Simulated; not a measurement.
## Single-point calculation of CH8B2O

- system: CH8B2O (diborane mono OMe)
- method: RKS B2PLYP (frozen core)/def2-TZVP

The geometry comes from this level: r2SCAN-D4/def2-SVP.

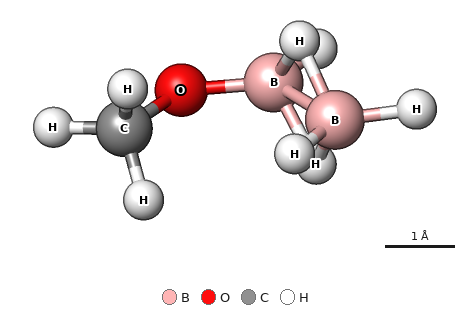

*The input geometry (ball-and-stick view, seen at an oblique angle).*

Bond lengths as drawn: B–B 1.81 Å, B–H 1.20 to 1.40 Å, B–O 1.36 Å, C–H 1.10 Å and C–O 1.41 Å.

## Summary

| quantity | value |
| --- | --- |
| outcome | converged |
| total energy | −4564.9090 eV |
| mean-field energy | −4559.1490 eV |
| SCF solution under orbital rotations | stable |
| hardware | 4 threads of Intel Xeon, 11 GiB of memory available, shared host |
| wall time | 2 s (CPU time 7.2 s) |
| peak memory | 0.36 GiB |

## Input file
```yaml
crystal:
  periodic: [false, false, false]
  atoms:
    - {symbol: B, position_ang: [0.957369, 0.236265, 0.401687]}
    - {symbol: O, position_ang: [0.572976, 1.065253, -0.605673]}
    - {symbol: C, position_ang: [-0.661961, 0.927246, -1.276171]}
    - {symbol: H, position_ang: [2.028014, 0.426126, 0.919477]}
    - {symbol: H, position_ang: [-0.007412, 0.088296, 1.409630]}
    - {symbol: B, position_ang: [-0.044659, -1.139302, 1.013998]}
    - {symbol: H, position_ang: [-1.122804, -1.372085, 0.531762]}
    - {symbol: H, position_ang: [0.411977, -1.797954, 1.911032]}
    - {symbol: H, position_ang: [0.848605, -1.125754, 0.082952]}
    - {symbol: H, position_ang: [-0.748325, -0.060938, -1.760985]}
    - {symbol: H, position_ang: [-1.511725, 1.044442, -0.580964]}
    - {symbol: H, position_ang: [-0.722055, 1.708395, -2.046746]}
basis:
  gaussian: {orbitals: def2-TZVP, initial_orbitals: start.molden}
hamiltonian: {xc: {name: B2PLYP}}
scf: {omitted_lower_state_checks: [starts]}
```

Launch command:
```bash
dft run in.yaml --threads 4 --pin off --events-out ev --progress --plain --max-ram 3916MiB
```

## Output
```
Functional definition: B2PLYP
  name "B2PLYP"
  cite "Grimme, J. Chem. Phys. 124, 034108 (2006) doi:10.1063/1.2148954"
  cite "Becke, Phys. Rev. A 38, 3098 (1988) doi:10.1103/PhysRevA.38.3098"
  cite "Lee, Yang & Parr, Phys. Rev. B 37, 785 (1988) doi:10.1103/PhysRevB.37.785"
  parameter a = 0.53
  parameter c = 0.27
  exchange = (1 - a)*b88_x + a*exact_x
  correlation = (1 - c)*lyp_c + c*(mp2_os + mp2_ss)
these checks for a lower state are left out or cut short: starts
1191 factors; integrals over basis functions are off by at most 1.1e-3 eV
mean field evaluation 1: about -4559.0336 eV, gradient 7.4e0 eV
mean field evaluation 2: about -4559.1469 eV, gradient 1.4e-1 eV
mean field evaluation 4: about -4559.1488 eV, gradient 3.6e-4 eV
mean field -4559.14882152 eV, -167.5456288889 hartree, gradient 1.2e-6 eV, S^2 0.000000; 0 other end points of the search recorded, 0 dependent functions left out
4 core orbitals not correlated: weight in the atoms' cores, before any rotation towards them, 1.000 or more for the frozen orbitals, at most 0.000 for the correlated occupied ones
reference -4559.14899593 eV, -167.5456352983 hartree; 12, 12 occupied and 156, 156 virtual orbitals, 1191 factors
second order -21.33347133 eV of doubles, -0.00000000 eV of singles
Total energy: -4564.90903319 eV, -167.7573127632 hartree
Checks for a lower state left out: starts
```
